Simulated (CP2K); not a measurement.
System: RuRh, space group P-6m2 (No. 187).

Starting cell:
```cif
data_structure
_symmetry_space_group_name_H-M 'P 1'
_symmetry_Int_Tables_number 1
_cell_length_a 2.7094
_cell_length_b 2.7094
_cell_length_c 4.2984
_cell_angle_alpha 90.000
_cell_angle_beta 90.000
_cell_angle_gamma 120.000
_cell_volume 27.33
loop_
_atom_site_label
_atom_site_type_symbol
_atom_site_fract_x
_atom_site_fract_y
_atom_site_fract_z
_atom_site_occupancy
Rh1 Rh 0.66667 0.33333 0.00000 1
Ru1 Ru 0.00000 0.00000 0.50000 1
```

Computed with CP2K 2026.2: DFT in Gaussian orbitals with a plane-wave density, no spin polarisation; energies at scaled volumes of the given cell, shape and fractions fixed, counted from the fit's minimum, third-order Birch-Murnaghan fit. Level: PBEsol.

| setting | value |
| --- | --- |
| k mesh | 11×11×6 |
| occupations | Fermi–Dirac |
| smearing width | 0.05 eV |
| potentials | GTH PBE with UZH TZVP basis |
| density cutoff | 6123 eV |
| program settings | ngrids 4, basis sets Rh TZVP-MOLOPT-PBE-GTH-q17, basis sets Ru TZVP-MOLOPT-PBE-GTH-q16, cutoff ry 450 Ry, rel cutoff ry 60 Ry |

What does the calculation give for the energy and pressure against volume? The volume takes the values 12.84, 13.12, 13.39, 13.66, 13.94, 14.21, 14.48 Å³/atom.

A third-order Birch–Murnaghan fit gives V0 = 13.54 Å³/atom, B0 = 325 GPa and B′ = 5.0. The energy is 39.89 meV/atom at volume 12.84 Å³/atom and 58.80 meV/atom at 14.48 Å³/atom; the lowest computed point is at volume 13.66 Å³/atom (1.20 meV/atom), and no other minimum shows. The pressure falls from 19.46 GPa at volume 12.84 Å³/atom to −18.58 GPa at 14.48 Å³/atom, and changes sign near 13.54 Å³/atom.

```json
{"volume (Å³/atom)": "12.84", "energy (meV/atom)": "39.89", "pressure (GPa)": "19.46"}
{"volume (Å³/atom)": "13.12", "energy (meV/atom)": "14.02", "pressure (GPa)": "11.06"}
{"volume (Å³/atom)": "13.39", "energy (meV/atom)": "1.62", "pressure (GPa)": "3.62"}
{"volume (Å³/atom)": "13.66", "energy (meV/atom)": "1.20", "pressure (GPa)": "-2.98"}
{"volume (Å³/atom)": "13.94", "energy (meV/atom)": "11.37", "pressure (GPa)": "-8.83"}
{"volume (Å³/atom)": "14.21", "energy (meV/atom)": "30.94", "pressure (GPa)": "-14.01"}
{"volume (Å³/atom)": "14.48", "energy (meV/atom)": "58.80", "pressure (GPa)": "-18.58"}
```

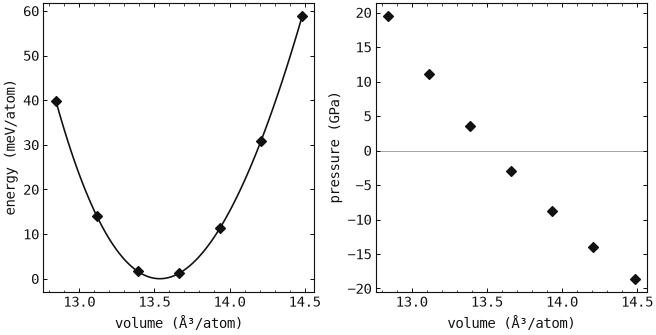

Note: shape and atomic fractions are frozen while scaling, which makes layered, chain and framework solids too stiff.

Run time: the PBEsol equation of state behind this (2 atoms in its input) took 15 min on one thread of Arm Neoverse V2. The host was shared with other jobs.
